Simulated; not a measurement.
# C2H3GaS: one molecule under many settings

Aim: run C2H3GaS under a spread of inputs, and see what each costs and gives.

Method: the settings change from run to run; program: unnamed code, Gaussian basis.

## Step 1: The geometry

The geometry comes from an earlier relaxation with PBE0-D4 in a triple-zeta def2 set; it is a stationary point, not always the lowest conformer.

SMILES `C#[C][GaH][SH]`, 7 atoms, charge 0, spin multiplicity 1.

Atoms are counted from 1 here; the program's logs count them from 0.

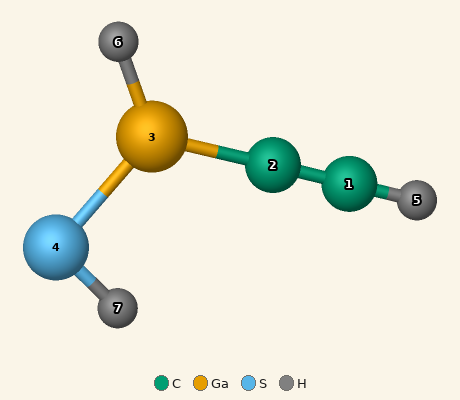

The structure; carbon teal, gallium amber, sulfur blue, hydrogen grey; atoms are numbered from 1 in the order of the file.

As a file:

```tsv
atom	x (Å)	y (Å)	z (Å)
C1	-1.80769	-0.92179	-0.51656
C2	-0.85793	-0.43052	0.04652
Ga3	0.65028	0.34943	0.91768
S4	2.24165	1.11826	-0.37914
H5	-2.64730	-1.35602	-1.01049
H6	0.81077	0.46781	2.45539
H7	1.61022	0.77281	-1.51340
```

## Step 2: r2SCAN/def2-mTZVP

Set apart from the defaults: charge -1, multiplicity 2, atoms shaken by 0.15 Å, D3(BJ) with three-body dispersion.

File in.yaml:

```yaml
crystal:
  periodic: [false, false, false]
  atoms:
    - {symbol: C, position_ang: [-1.631875, -1.004621, -0.499075]}
    - {symbol: C, position_ang: [-1.085887, -0.664044, 0.027158]}
    - {symbol: Ga, position_ang: [0.413247, 0.521660, 0.818730]}
    - {symbol: S, position_ang: [2.386495, 0.844125, -0.337620]}
    - {symbol: H, position_ang: [-2.426437, -1.445614, -1.019249]}
    - {symbol: H, position_ang: [0.821602, 0.652100, 2.478439]}
    - {symbol: H, position_ang: [1.165212, 0.864128, -1.586855]}
basis:
  gaussian: {orbitals: def2-mTZVP}
total_charge: -1
magnetization: {spin_polarized: true, initial_magnetization: 1}
hamiltonian: {xc: {name: r2SCAN}, dispersion: d3bjatm}
```

Launch:

```sh
$ dft run in.yaml --threads 2 --pin off --events-out ev --progress --plain --max-ram 4352MiB
```

Output:

```text
Functional definition: r2SCAN
  name "r2SCAN"
  cite "Furness, Kaplan, Ning, Perdew & Sun, J. Phys. Chem. Lett. 11, 8208 (2020) doi:10.1021/acs.jpclett.0c02405"
  cite "Furness, Kaplan, Ning, Perdew & Sun, J. Phys. Chem. Lett. 11, 9248 (2020) doi:10.1021/acs.jpclett.0c03077"
  parent r2scan
  parameter k0 = 0.174
  parameter k1 = 0.065
  parameter a1 = 4.9479
  exchange = r2scan_x(k0 = k0, k1 = k1, a1 = a1)
  correlation = r2scan_c
1101 factors; their error is unknown
mean field evaluation 1: about -65300.7118 eV, gradient 6.0e1 eV
mean field evaluation 2: about -65162.6020 eV, gradient 1.4e2 eV
mean field evaluation 4: about -65309.2385 eV, gradient 3.0e1 eV
mean field evaluation 8: about -65315.5701 eV, gradient 2.4e0 eV
mean field evaluation 16: about -65315.5869 eV, gradient 2.0e-2 eV
mean field evaluation 32: about -65315.5869 eV, gradient 9.2e-6 eV
mean field -65315.58692990 eV, -2400.3035471790 hartree, gradient 9.2e-6 eV, S^2 0.754114; 3 other end points of the search recorded, 0 dependent functions left out
reference -65315.58694397 eV, -2400.3035476961 hartree; 32, 31 occupied and 73, 74 virtual orbitals, 1101 factors
Total energy: -65315.62932083 eV, -2400.3051050170 hartree
```

Run time: 12 s. Hardware: 2 threads of Arm Neoverse V1, shared host; peak memory 0.27 GiB.

⟨S²⟩ 0.754.

## Step 3: PBEsol/STO-3G

This run has D3(BJ) dispersion.

File in.yaml:

```yaml
crystal:
  periodic: [false, false, false]
  atoms:
    - {symbol: C, position_ang: [-1.807688, -0.921790, -0.516561]}
    - {symbol: C, position_ang: [-0.857929, -0.430517, 0.046525]}
    - {symbol: Ga, position_ang: [0.650279, 0.349429, 0.917680]}
    - {symbol: S, position_ang: [2.241645, 1.118260, -0.379137]}
    - {symbol: H, position_ang: [-2.647297, -1.356019, -1.010487]}
    - {symbol: H, position_ang: [0.810766, 0.467812, 2.455392]}
    - {symbol: H, position_ang: [1.610224, 0.772814, -1.513402]}
basis:
  gaussian: {orbitals: STO-3G}
hamiltonian: {xc: {name: PBEsol}, dispersion: d3bj}
output: {forces: true}
```

Same command.

Output:

```text
Functional definition: PBEsol
  name "PBEsol"
  cite "Perdew et al., Phys. Rev. Lett. 100, 136406 (2008) doi:10.1103/PhysRevLett.100.136406"
  cite "Perdew, Burke & Ernzerhof, Phys. Rev. Lett. 77, 3865 (1996) doi:10.1103/PhysRevLett.77.3865"
  parent pbesol
  exchange = pbesol_x
  correlation = pbesol_c
449 factors; integrals over basis functions are off by at most 5.4e-5 eV
mean field evaluation 1: about -63260.6546 eV, gradient 3.4e2 eV
mean field evaluation 2: about -64017.8011 eV, gradient 8.7e1 eV
mean field evaluation 4: about -63810.5960 eV, gradient 1.5e2 eV
mean field evaluation 8: about -64084.5518 eV, gradient 2.0e2 eV
mean field evaluation 16: about -64490.8817 eV, gradient 2.5e0 eV
mean field evaluation 32: about -64490.5593 eV, gradient 2.5e0 eV
mean field evaluation 64: about -64490.5438 eV, gradient 2.7e0 eV
mean field -64490.66392191 eV, -2369.9881857883 hartree, gradient 7.6e-6 eV, S^2 0.000000; 8 other end points of the search recorded, 0 dependent functions left out
the calculation of the forces begins
reference -64490.66394421 eV, -2369.9881866075 hartree; 31, 31 occupied and 9, 9 virtual orbitals, 449 factors
Total energy: -64490.73005763 eV, -2369.9906162310 hartree
Atom 0 at    -1.807688    -0.921790    -0.516561 Å, force    -1.257771    -0.651171    -0.762350 eV/Å
Atom 1 at    -0.857929    -0.430517     0.046525 Å, force     6.256281     3.233292     3.535001 eV/Å
Atom 2 at     0.650279     0.349429     0.917680 Å, force    -2.205073    -1.135015    -1.059324 eV/Å
Atom 3 at     2.241645     1.118260    -0.379137 Å, force    -1.568624    -0.726805     2.546490 eV/Å
Atom 4 at    -2.647297    -1.356019    -1.010487 Å, force    -0.679750    -0.351245    -0.386001 eV/Å
Atom 5 at     0.810766     0.467812     2.455392 Å, force    -0.132848    -0.138733    -2.936449 eV/Å
Atom 6 at     1.610224     0.772814    -1.513402 Å, force    -0.412215    -0.230324    -0.937367 eV/Å
Dipole moment:     0.240392     0.113784    -0.292678 e Å
```

Wall time 2.4 s (2 threads of Arm Neoverse V1, shared host).

Largest force 7.880 eV/Å, dipole 1.90 D.

## Step 4: r2SCAN/def2-SVPD

Changes to in.yaml since step 3:

```diff
@@ -11,4 +11,4 @@
 basis:
-  gaussian: {orbitals: STO-3G}
-hamiltonian: {xc: {name: PBEsol}, dispersion: d3bj}
+  gaussian: {orbitals: def2-SVPD}
+hamiltonian: {xc: {name: r2SCAN}}
 output: {forces: true}
```

Launched as before.

Output:

```text
Functional definition: r2SCAN
  name "r2SCAN"
  cite "Furness, Kaplan, Ning, Perdew & Sun, J. Phys. Chem. Lett. 11, 8208 (2020) doi:10.1021/acs.jpclett.0c02405"
  cite "Furness, Kaplan, Ning, Perdew & Sun, J. Phys. Chem. Lett. 11, 9248 (2020) doi:10.1021/acs.jpclett.0c03077"
  parent r2scan
  parameter k0 = 0.174
  parameter k1 = 0.065
  parameter a1 = 4.9479
  exchange = r2scan_x(k0 = k0, k1 = k1, a1 = a1)
  correlation = r2scan_c
1215 factors; their error is unknown
mean field evaluation 1: about -65315.7064 eV, gradient 5.0e1 eV
mean field evaluation 2: about -65301.9337 eV, gradient 8.7e1 eV
mean field evaluation 4: about -65321.0762 eV, gradient 1.6e1 eV
mean field evaluation 8: about -65321.6903 eV, gradient 6.8e-2 eV
mean field evaluation 16: about -65321.6519 eV, gradient 1.3e-5 eV
mean field -65321.65190740 eV, -2400.5264309909 hartree, gradient 1.3e-5 eV, S^2 0.000000; 0 other end points of the search recorded, 0 dependent functions left out
the calculation of the forces begins
reference -65321.65192559 eV, -2400.5264316595 hartree; 31, 31 occupied and 98, 98 virtual orbitals, 1215 factors
Total energy: -65321.65192559 eV, -2400.5264316595 hartree
Atom 0 at    -1.807688    -0.921790    -0.516561 Å, force    -0.968272    -0.500822    -0.567977 eV/Å
Atom 1 at    -0.857929    -0.430517     0.046525 Å, force     1.298119     0.671144     0.748314 eV/Å
Atom 2 at     0.650279     0.349429     0.917680 Å, force    -0.176351    -0.084342     0.177259 eV/Å
Atom 3 at     2.241645     1.118260    -0.379137 Å, force     0.220374     0.114389     0.146110 eV/Å
Atom 4 at    -2.647297    -1.356019    -1.010487 Å, force    -0.264544    -0.136805    -0.154756 eV/Å
Atom 5 at     0.810766     0.467812     2.455392 Å, force     0.005061    -0.000334    -0.115981 eV/Å
Atom 6 at     1.610224     0.772814    -1.513402 Å, force    -0.114387    -0.063230    -0.232968 eV/Å
Dipole moment:    -0.255925    -0.130383    -0.068075 e Å
```

Wall time 5 s (2 threads of Arm Neoverse V1, shared host).

Largest force 1.642 eV/Å, dipole 1.42 D.

## Step 5: SVWN5/aug-pcseg-2

Options: unrestricted orbitals, the search for lower states set to off.

Changes to in.yaml since step 4:

```diff
@@ -11,4 +11,5 @@
 basis:
-  gaussian: {orbitals: def2-SVPD}
-hamiltonian: {xc: {name: r2SCAN}}
-output: {forces: true}
+  gaussian: {orbitals: aug-pcseg-2}
+magnetization: {spin_polarized: true, initial_magnetization: 0}
+hamiltonian: {xc: {name: SVWN5}}
+scf: {lower_state_search: off}
```

Launched as before.

Output:

```text
Functional definition: SVWN5
  name "SVWN5"
  cite "Dirac, Proc. Camb. Phil. Soc. 26, 376 (1930) doi:10.1017/S0305004100016108"
  cite "Slater, Phys. Rev. 81, 385 (1951) doi:10.1103/PhysRev.81.385"
  cite "Vosko, Wilk & Nusair, Can. J. Phys. 58, 1200 (1980) doi:10.1139/p80-159"
  exchange = slater_x
  correlation = vwn5_c
these checks for a lower state are left out or cut short: stability, starts, cluster_reference, orbital_swaps, neighbouring_geometries, increment
1357 factors; their error is unknown
mean field evaluation 1: about -65188.3752 eV, gradient 4.9e1 eV
mean field evaluation 2: about -65131.5020 eV, gradient 9.9e1 eV
mean field evaluation 4: about -65197.0293 eV, gradient 2.2e1 eV
mean field evaluation 8: about -65199.3597 eV, gradient 2.6e-1 eV
mean field evaluation 16: about -65199.3119 eV, gradient 4.1e-4 eV
mean field -65199.31193251 eV, -2396.0305198389 hartree, gradient 6.6e-6 eV, S^2 0.000000; 0 other end points of the search recorded, 0 dependent functions left out
reference -65199.31199845 eV, -2396.0305222620 hartree; 31, 31 occupied and 239, 239 virtual orbitals, 1357 factors
Total energy: -65199.31199845 eV, -2396.0305222620 hartree
Checks for a lower state left out: stability, starts, cluster_reference, orbital_swaps, neighbouring_geometries, increment
```

It took 3.6 s on 2 threads of Arm Neoverse V1, shared host; peak memory 0.44 GiB.

⟨S²⟩ 0.000.

## Step 6: r2SCANh/6-31G

This run has D4 dispersion.

Changes to in.yaml since step 5:

```diff
@@ -11,5 +11,3 @@
 basis:
-  gaussian: {orbitals: aug-pcseg-2}
-magnetization: {spin_polarized: true, initial_magnetization: 0}
-hamiltonian: {xc: {name: SVWN5}}
-scf: {lower_state_search: off}
+  gaussian: {orbitals: 6-31G}
+hamiltonian: {xc: {name: r2SCANh}, dispersion: d4}
```

The command is unchanged.

Output:

```text
Functional definition: r2SCANh
  name "r2SCANh"
  cite "Bursch, Neugebauer, Ehlert & Grimme, J. Chem. Phys. 156, 134105 (2022) doi:10.1063/5.0086040"
  cite "Furness, Kaplan, Ning, Perdew & Sun, J. Phys. Chem. Lett. 11, 8208 (2020) doi:10.1021/acs.jpclett.0c02405"
  cite "Furness, Kaplan, Ning, Perdew & Sun, J. Phys. Chem. Lett. 11, 9248 (2020) doi:10.1021/acs.jpclett.0c03077"
  parent r2scan
  parameter a = 0.1
  parameter k0 = 0.174
  parameter k1 = 0.065
  parameter a1 = 4.9479
  exchange = (1 - a)*r2scan_x(k0 = k0, k1 = k1, a1 = a1) + a*exact_x
  correlation = r2scan_c
743 factors; integrals over basis functions are off by at most 6.0e-4 eV
mean field evaluation 1: about -65317.4158 eV, gradient 3.9e1 eV
mean field evaluation 2: about -65315.8895 eV, gradient 4.7e1 eV
mean field evaluation 4: about -65321.3344 eV, gradient 2.6e0 eV
mean field evaluation 8: about -65321.3716 eV, gradient 2.3e-1 eV
mean field evaluation 16: about -65321.3718 eV, gradient 2.7e-5 eV
mean field -65321.37175631 eV, -2400.5161356283 hartree, gradient 2.7e-5 eV, S^2 0.000000; 0 other end points of the search recorded, 0 dependent functions left out
reference -65321.37176905 eV, -2400.5161360966 hartree; 31, 31 occupied and 35, 35 virtual orbitals, 743 factors
Total energy: -65321.41299490 eV, -2400.5176511188 hartree
```

Run time: 2.6 s. Hardware: 2 threads of Arm Neoverse V1, shared host.

## Step 7: wPBEh/x2c-TZVPPall

Options: the search for lower states set to full.

Changes to in.yaml since step 6:

```diff
@@ -11,3 +11,5 @@
 basis:
-  gaussian: {orbitals: 6-31G}
-hamiltonian: {xc: {name: r2SCANh}, dispersion: d4}
+  gaussian: {orbitals: x2c-TZVPPall}
+hamiltonian: {xc: {name: wPBEh}}
+scf: {lower_state_search: full}
+output: {forces: true}
```

The command is unchanged.

Output:

```text
Functional definition: wPBEh
  name "wPBEh"
  cite "Heyd, Scuseria & Ernzerhof, J. Chem. Phys. 118, 8207 (2003) doi:10.1063/1.1564060"
  cite "Krukau, Vydrov, Izmaylov & Scuseria, J. Chem. Phys. 125, 224106 (2006) doi:10.1063/1.2404663"
  cite "Heyd & Scuseria, J. Chem. Phys. 120, 7274 (2004) doi:10.1063/1.1668634"
  cite "Ernzerhof & Perdew, J. Chem. Phys. 109, 3313 (1998) doi:10.1063/1.476928"
  cite "Perdew, Burke & Ernzerhof, Phys. Rev. Lett. 77, 3865 (1996) doi:10.1103/PhysRevLett.77.3865"
  parent pbe
  parameter a = 0.25
  parameter omega = 0.11/bohr
  exchange = wpbe_x - a*pbe_x_sr(omega) + a*exact_x_sr(omega)
  correlation = pbe_c
1249 factors; their error is unknown
90 factors; integrals over basis functions are off by at most 7.6e-7 eV
mean field evaluation 1: about -65865.0732 eV, gradient 5.6e1 eV
mean field evaluation 2: about -65852.5534 eV, gradient 8.9e1 eV
mean field evaluation 4: about -65871.2006 eV, gradient 1.4e1 eV
mean field evaluation 8: about -65871.6618 eV, gradient 2.5e-1 eV
mean field evaluation 16: about -65871.8764 eV, gradient 5.4e-4 eV
mean field -65871.87638513 eV, -2420.7468075920 hartree, gradient 2.2e-5 eV, S^2 0.000000; 0 other end points of the search recorded, 0 dependent functions left out
the calculation of the forces begins
reference -65871.87642394 eV, -2420.7468090183 hartree; 31, 31 occupied and 163, 163 virtual orbitals, 1249 factors
Total energy: -65871.87642394 eV, -2420.7468090183 hartree
Relativity: scalar
Atom 0 at    -1.807688    -0.921790    -0.516561 Å, force     0.014143     0.007340     0.013657 eV/Å
Atom 1 at    -0.857929    -0.430517     0.046525 Å, force     0.062471     0.032556     0.040124 eV/Å
Atom 2 at     0.650279     0.349429     0.917680 Å, force    -0.023160    -0.010277     0.053624 eV/Å
Atom 3 at     2.241645     1.118260    -0.379137 Å, force    -0.074711    -0.036348     0.052939 eV/Å
Atom 4 at    -2.647297    -1.356019    -1.010487 Å, force     0.035452     0.018321     0.020712 eV/Å
Atom 5 at     0.810766     0.467812     2.455392 Å, force    -0.021167    -0.015476    -0.195467 eV/Å
Atom 6 at     1.610224     0.772814    -1.513402 Å, force     0.006973     0.003883     0.014410 eV/Å
Dipole moment:    -0.230124    -0.117212    -0.060174 e Å
```

It took 6.5 s on 2 threads of Arm Neoverse V1, shared host; peak memory 0.51 GiB.

Largest force 0.197 eV/Å, dipole 1.27 D.

[end of part 1 of 2]
